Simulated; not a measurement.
# Charge states of V_Ga(2) in Ga₂O₃

A Ga vacancy (V_Ga(2)) in Ga₂O₃ (C2/m), in a supercell of 120 atoms, by r²SCAN. The number in brackets tells inequivalent sites apart, in the order of the run's input. Formation energies are given under Ga-rich conditions. The solid line is the lowest formation energy, dotted lines continue each charge state, and the slope is the charge.

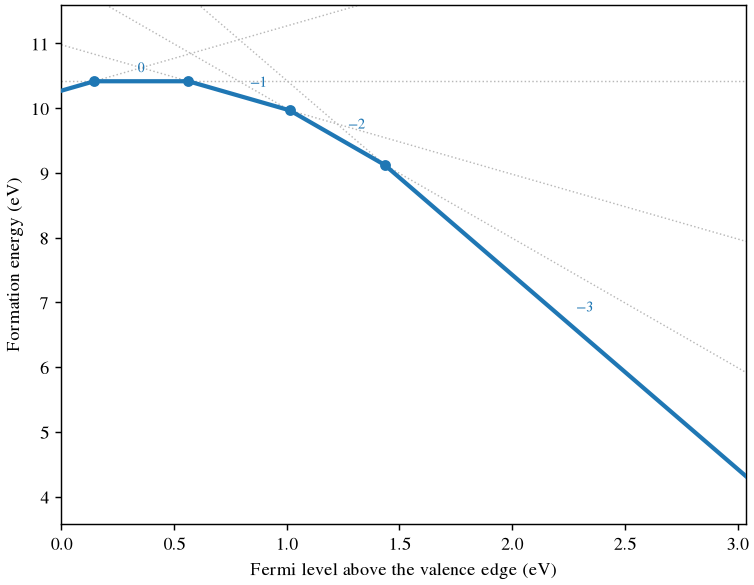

As the Fermi level rises through the gap, the lowest state goes +1 → 0 → −1 → −2 → −3. The transition levels are ε(+1/0) = 0.15 eV, ε(0/−1) = 0.56 eV, ε(−1/−2) = 1.01 eV and ε(−2/−3) = 1.43 eV, counted from the valence edge. ε(+1/0) lies so close to a band edge that a cell of 120 atoms can't tell it from a shallow level.

| charge state | formation energy at the valence edge (eV) | at the conduction edge (eV) |
| --- | --- | --- |
| +1 | 10.27 | 13.31 |
| 0 | 10.42 | 10.42 |
| −1 | 10.98 | 7.94 |
| −2 | 11.99 | 5.92 |
| −3 | 13.43 | 4.32 |

Charge states from +1 to −3 were run. The corrections for finite cell size reach 1.96 eV. The gap is 3.04 eV in r²SCAN, as a rule still less than the measured one. Compounds other than the host aren't considered in these limits.

Values given without a source come from calculations.

Measured cost of this study's runs, whether or not they are used above, on shared hosts:

| run | level | formula | atoms | charge | k-mesh | cutoff | hardware | runs | wall time |
| --- | --- | --- | --- | --- | --- | --- | --- | --- | --- |
| cell relaxation | r2SCAN | Ga2O3 | 10 | 0 | 9×9×5 | 500 eV | 1 × NVIDIA GB200 with 32 threads of Arm Neoverse V2 | 1 | 5.1 s |
| relaxation of atoms | r2SCAN | Ga2O3 | 120 | 0 | 1×1×1 | 500 eV | 1 × NVIDIA GB200 with 32 threads of Arm Neoverse V2 | 2 | 3.4 to 4.5 s each |
| SCF | r2SCAN | Ga2O3 | 10 | 0 | 9×9×5 | 500 eV | 1 × NVIDIA GB200 with 32 threads of Arm Neoverse V2 | 1 | 1.9 s |
| SCF | r2SCAN | Ga2O3 | 120 | 0 | 1×1×1 | 500 eV | 1 × NVIDIA GB200 with 32 threads of Arm Neoverse V2 | 2 | 2.1 to 2.5 s each |
| relaxation of atoms | r2SCAN | Ga47O72 | 119 | -3 to +1 | 1×1×1 | 500 eV | 1 × NVIDIA GB200 with 32 threads of Arm Neoverse V2 | 3 | 6.6 to 12 s each |
| relaxation of atoms | r2SCAN, spin-polarised | Ga47O72 | 119 | -2 to +1 | 1×1×1 | 500 eV | 1 × NVIDIA GB200 with 32 threads of Arm Neoverse V2 | 6 | 16 to 24 s each |
| relaxation of atoms | r2SCAN | Ga2O3 | 20 | 0 | 1×3×2 | 500 eV | 1 × NVIDIA GB200 with 32 threads of Arm Neoverse V2 | 1 | 3 s |
| SCF, from a saved state | r2SCAN | Ga47O72 | 119 | -3 to +1 | 2×2×2 | 500 eV | 1 × NVIDIA GB200 with 32 threads of Arm Neoverse V2 | 3 | 6.9 to 9 s each |
| SCF and fields at the nuclei, from a saved state | r2SCAN, spin-polarised | Ga47O72 | 119 | -2 to +1 | 2×2×2 | 500 eV | 1 × NVIDIA GB200 with 32 threads of Arm Neoverse V2 | 6 | 16 to 17 s each |
| SCF and bands | r2SCAN | Ga2O3 | 20 | 0 | 2×6×4 | 500 eV | 1 × NVIDIA GB200 with 32 threads of Arm Neoverse V2 | 1 | 6.4 s |
| place-levels (post-processing) | r2SCAN | Ga47O72 | 119 | 0 | – | – | 32 threads of Arm Neoverse V2 | 1 | 0.72 s |

Each time is that of one step. Some steps read the files of earlier runs, which need not all be listed here.
